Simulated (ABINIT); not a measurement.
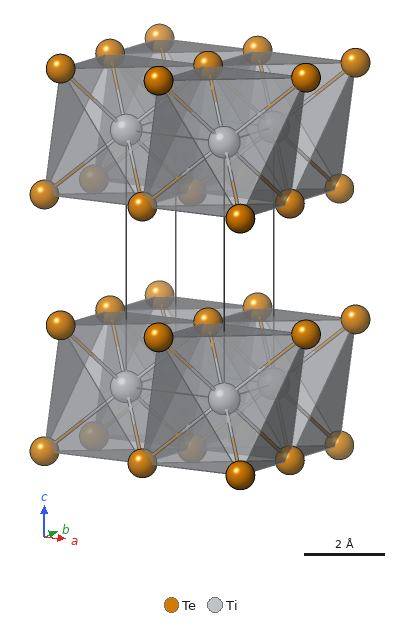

Figure 1. The structure (polyhedral view of the cell of the calculation, seen slightly off an axis; polyhedra are completed across the faces of the cell). An atom can appear more than once, as a periodic image.

**Optical-spectrum calculation, with input and output: TiTe$_{2}$ (part 1 of 2)**

- system: TiTe$_{2}$ (P-3m1, 3 atoms in the cell)
- method: Kohn-Sham DFT of a periodic cell, PBE, PseudoDojo NC SR PBE v0.4.1 standard, no spin polarisation (ABINIT 10.8.3)

The structure derives from an entry of the Crystallography Open Database.

**Input file**
```
# Datasets
ndtset 3

# Pseudopotentials
pp_dirpath "./"
pseudos "Te.upf, Ti.upf"

# Structure
acell 3.777 3.777 6.498 Angstrom
rprim
     1.0000000000     0.0000000000     0.0000000000
    -0.5000000000     0.8660254038     0.0000000000
     0.0000000000     0.0000000000     1.0000000000
ntypat 2
znucl 52 22
natom 3
typat 1 1 2
xred
            1/3            2/3   0.7372000000
            2/3            1/3   0.2628000000
            0.0            0.0            0.0

# Plane-wave basis
ecut 35.0

# k points
ngkpt 8 8 4
nshiftk 1
shiftk 0.0 0.0 0.5
istwfk *1

# Exchange and correlation
ixc 11

# Bands and occupations
occopt 3
tsmear 0.05 eV

# SCF cycle
nstep 80

# Output
iomode 3
prteig 0
prtebands 0

# Dataset 1: ground state
nband1 27
tolvrs1 1.0e-12
prtden1 1
prtwf1 0
kptopt1 1

# Dataset 2: empty bands at fixed density
iscf2 -3
getden2 1
nband2 32
nbdbuf2 4
tolwfr2 1.0e-12
nstep2 120
prtden2 0
kptopt2 1

# Dataset 3: wave functions and velocity matrix elements in the full zone
optdriver3 8
wfk_task3 "wfk_optics_fullbz"
getwfk3 2
nband3 28
kptopt3 1
prtevk3 1
inclvkb3 2
```

**File optic.abi**
```
&FILES
 ddkfile_1 = 'runo_DS3_1_EVK.nc',
 ddkfile_2 = 'runo_DS3_2_EVK.nc',
 ddkfile_3 = 'runo_DS3_3_EVK.nc',
 wfkfile = 'runo_DS3_WFK.nc'
/
&PARAMETERS
 broadening = 0.003675,
 domega = 0.002,
 maxomega = 0.8,
 scissor = 0.000000,
 tolerance = 0.002
/
&COMPUTATIONS
 num_lin_comp = 2,
 lin_comp = 11,33,
 num_nonlin_comp = 0
/
```

Machine: 1 thread of AMD EPYC (Zen 5), 32 GiB of memory available, shared host.

Launched with:
```bash
abinit run.abi > log 2>&1
optic optic.abi > optic.log 2>&1
```

**Output**
```
.Version 10.8.3 of ABINIT
 DATASET    1 : space group P-3 m 1 (#164); Bravais hP (primitive hexag.)
================================================================================
 Values of the parameters that define the memory need for DATASET  1.
     intxc =       0    ionmov =       0      iscf =       7    lmnmax =       6
     lnmax =       6     mgfft =      72  mpssoang =       3    mqgrid =    3271
     natom =       3  nloc_mem =       1    nspden =       1   nspinor =       1
    nsppol =       1      nsym =      12    n1xccc =    2501    ntypat =       2
    occopt =       3   xclevel =       2
       mpw =        5402          nfft =      115200          nkpt =          30
================================================================================
================================================================================

 DATASET    2 : space group P-3 m 1 (#164); Bravais hP (primitive hexag.)
================================================================================
 Values of the parameters that define the memory need for DATASET  2.
     intxc =       0    ionmov =       0      iscf =      -3    lmnmax =       6
     lnmax =       6     mgfft =      72  mpssoang =       3    mqgrid =    3271
     natom =       3  nloc_mem =       1    nspden =       1   nspinor =       1
    nsppol =       1      nsym =      12    n1xccc =    2501    ntypat =       2
    occopt =       3   xclevel =       2
       mpw =        5402          nfft =      115200          nkpt =          30
================================================================================
================================================================================

 DATASET    3 : space group P-3 m 1 (#164); Bravais hP (primitive hexag.)
================================================================================
 Values of the parameters that define the memory need for DATASET  3.
     intxc =       0    ionmov =       0      iscf =       7    lmnmax =       6
     lnmax =       6     mgfft =      72  mpssoang =       3    mqgrid =    3271
     natom =       3  nloc_mem =       1    nspden =       1   nspinor =       1
    nsppol =       1      nsym =      12    n1xccc =    2501    ntypat =       2
    occopt =       3   xclevel =       2
       mpw =        5402          nfft =      115200          nkpt =          30
================================================================================
================================================================================

--------------------------------------------------------------------------------
------------- Echo of variables that govern the present computation ------------
--------------------------------------------------------------------------------
 -outvars: echo values of preprocessed input variables --------
            acell      7.1374955776E+00  7.1374955776E+00  1.2279440366E+01 Bohr
              amu      1.27600000E+02  4.78800000E+01
             ecut      3.50000000E+01 Hartree
           getden1          0
           getden2          1
           getden3          0
           getwfk1          0
           getwfk2          0
           getwfk3          2
             iscf1          7
             iscf2         -3
             iscf3          7
              ixc          11
           jdtset        1    2    3
         kptrlatt        8    0    0      0    8    0      0    0    4
          kptrlen      4.91177615E+01
            natom           3
            nband1         27
            nband2         32
            nband3         28
           nbdbuf1          0
           nbdbuf2          4
           nbdbuf3          0
           ndtset           3
            ngfft          40      40      72
             nkpt          30
            nstep1         80
            nstep2        120
            nstep3         80
             nsym          12
           ntypat           2
           occopt           3
        optdriver1          0
        optdriver2          0
        optdriver3          8
           prtden1          1
           prtden2          0
           prtden3          1
        prtebands           0
           prteig           0
           prtevk1          0
           prtevk2          0
           prtevk3          1
            prtwf1          0
            prtwf2          1
            prtwf3          1
            rprim      1.0000000000E+00  0.0000000000E+00  0.0000000000E+00
                      -5.0000000000E-01  8.6602540380E-01  0.0000000000E+00
                       0.0000000000E+00  0.0000000000E+00  1.0000000000E+00
           shiftk      0.00000000E+00  0.00000000E+00  5.00000000E-01
          spgroup         164
           tolvrs1     1.00000000E-12
           tolvrs2     0.00000000E+00
           tolvrs3     0.00000000E+00
           tolwfr1     0.00000000E+00
           tolwfr2     1.00000000E-12
           tolwfr3     0.00000000E+00
           tsmear      1.83746611E-03 Hartree
            typat      1  1  2
         wfk_task1          0
         wfk_task2          0
         wfk_task3          7
           xangst     -4.4552268299E-17  2.1806519668E+00  4.7903256000E+00
                       1.8885000000E+00  1.0903259834E+00  1.7076744000E+00
                       0.0000000000E+00  0.0000000000E+00  0.0000000000E+00
            xcart     -8.4191585374E-17  4.1208349931E+00  9.0524034379E+00
                       3.5687477888E+00  2.0604174966E+00  3.2270369282E+00
                       0.0000000000E+00  0.0000000000E+00  0.0000000000E+00
             xred      3.3333333333E-01  6.6666666667E-01  7.3720000000E-01
                       6.6666666667E-01  3.3333333333E-01  2.6280000000E-01
                       0.0000000000E+00  0.0000000000E+00  0.0000000000E+00
            znucl       52.00000   22.00000

================================================================================

 chkinp: Checking input parameters for consistency, jdtset=   1.

 chkinp: Checking input parameters for consistency, jdtset=   2.

 chkinp: Checking input parameters for consistency, jdtset=   3.

================================================================================
== DATASET  1 ==================================================================

--- !DatasetInfo
iteration_state: {dtset: 1, }
dimensions: {natom: 3, nkpt: 30, mband: 27, nsppol: 1, nspinor: 1, nspden: 1, mpw: 5402, }
cutoff_energies: {ecut:  35.0, pawecutdg:  -1.0, }
electrons: {nelect:   4.40000000E+01, charge:   0.00000000E+00, occopt:   3.00000000E+00, tsmear:   1.83746611E-03, }
meta: {optdriver: 0, ionmov: 0, optcell: 0, iscf: 7, paral_kgb: 0, }
...

 Exchange-correlation functional for the present dataset will be:
  GGA: Perdew-Burke-Ernzerhof functional - ixc=11
  J.P.Perdew, K.Burke, M.Ernzerhof, PRL 77, 3865 (1996)

 Real(R)+Recip(G) space primitive vectors, cartesian coordinates (Bohr,Bohr^-1):
 R(1)=  7.1374956  0.0000000  0.0000000  G(1)=  0.1401052  0.0808898  0.0000000
 R(2)= -3.5687478  6.1812525  0.0000000  G(2)=  0.0000000  0.1617795  0.0000000
 R(3)=  0.0000000  0.0000000 12.2794404  G(3)=  0.0000000  0.0000000  0.0814369
 Unit cell volume ucvol=  5.4175248E+02 bohr^3
 Angles (23,13,12)=  9.00000000E+01  9.00000000E+01  1.20000000E+02 degrees

 getcut: wavevector=  0.0000  0.0000  0.0000  ngfft=  40  40  72
         ecut(hartree)=     35.000   => boxcut(ratio)=   2.10434

--- Pseudopotential description ------------------------------------------------
- pspini: atom type   1  psp file is ./Te.upf
  52.00000  16.00000  171031                  znucl, zion, pspdat
12 -101130 2 -1 1294                          pspcod,pspxc,lmax,lloc,mmax
     nproj     2     2     2

- pspini: atom type   2  psp file is ./Ti.upf
  22.00000  12.00000  171031                  znucl, zion, pspdat
12 -101130 2 -1 1586                          pspcod,pspxc,lmax,lloc,mmax
     nproj     2     2     2

   3.87787158E+03                                ecore*ucvol(ha*bohr**3)
--------------------------------------------------------------------------------

================================================================================

--- !BeginCycle
iteration_state: {dtset: 1, }
solver: {iscf: 7, nstep: 80, nline: 4, wfoptalg: 0, }
tolerances: {tolvrs: 1.00E-12, }
...

     iter   Etot(hartree)      deltaE(h)  residm     vres2
 ETOT  1  -268.79480949101    -2.688E+02 1.964E-01 7.684E+02
 ETOT  2  -259.91958351276     8.875E+00 7.668E-02 8.506E+04
 ETOT  3  -268.98509795746    -9.066E+00 3.767E-02 1.651E+03
 ETOT  4  -269.09704721309    -1.119E-01 1.003E-02 5.527E+02
 ETOT  5  -269.14703814875    -4.999E-02 1.560E-03 6.861E+00
 ETOT  6  -269.14695647523     8.167E-05 4.565E-04 1.323E+01
 ETOT  7  -269.14830005650    -1.344E-03 1.051E-04 9.581E-01
 ETOT  8  -269.14841149434    -1.114E-04 6.311E-05 2.850E-02
 ETOT  9  -269.14841504066    -3.546E-06 1.437E-05 1.105E-03
 ETOT 10  -269.14841512342    -8.276E-08 1.790E-05 1.529E-04
 ETOT 11  -269.14841513840    -1.498E-08 3.976E-06 1.052E-07
 ETOT 12  -269.14841513841    -5.400E-12 5.358E-06 5.346E-08
 ETOT 13  -269.14841513841     7.390E-13 1.212E-06 2.465E-09
 ETOT 14  -269.14841513841    -1.364E-12 1.538E-06 5.030E-11
 ETOT 15  -269.14841513841    -5.230E-12 3.547E-07 3.956E-12
 ETOT 16  -269.14841513842    -3.354E-12 4.610E-07 9.842E-14

 At SCF step   16       vres2   =  9.84E-14 < tolvrs=  1.00E-12 =>converged.

 Cartesian components of stress tensor (hartree/bohr^3)
  sigma(1 1)= -1.41039113E-05  sigma(3 2)=  0.00000000E+00
  sigma(2 2)= -1.41039117E-05  sigma(3 1)=  0.00000000E+00
  sigma(3 3)= -4.36282927E-05  sigma(2 1)=  0.00000000E+00

--- !ResultsGS
iteration_state: {dtset: 1, }
comment   : Summary of ground state results
lattice_vectors:
- [  7.1374956,   0.0000000,   0.0000000, ]
- [ -3.5687478,   6.1812525,   0.0000000, ]
- [  0.0000000,   0.0000000,  12.2794404, ]
lattice_lengths: [   7.13750,    7.13750,   12.27944, ]
lattice_angles: [ 90.000,  90.000, 120.000, ] # degrees, (23, 13, 12)
lattice_volume:   5.4175248E+02
convergence: {deltae: -3.354E-12, res2:  9.842E-14, residm:  4.610E-07, diffor: null, }
etotal    :  -2.69148415E+02
entropy   :   0.00000000E+00
fermie    :   2.22088890E-01
cartesian_stress_tensor: # hartree/bohr^3
- [ -1.41039113E-05,   0.00000000E+00,   0.00000000E+00, ]
- [  0.00000000E+00,  -1.41039117E-05,   0.00000000E+00, ]
- [  0.00000000E+00,   0.00000000E+00,  -4.36282927E-05, ]
pressure_GPa:   7.0450E-01
xred      :
- [  3.3333E-01,   6.6667E-01,   7.3720E-01, Te]
- [  6.6667E-01,   3.3333E-01,   2.6280E-01, Te]
- [  0.0000E+00,   0.0000E+00,   0.0000E+00, Ti]
cartesian_forces: # hartree/bohr
- [  3.01802804E-28,   8.71229651E-28,  -7.36692077E-04, ]
- [ -3.01802804E-28,  -8.71229651E-28,   7.36692077E-04, ]
- [ -0.00000000E+00,  -0.00000000E+00,  -0.00000000E+00, ]
force_length_stats: {min:   0.00000000E+00, max:   7.36692077E-04, mean:   4.91128051E-04, }
...

 Integrated electronic density in atomic spheres:
```
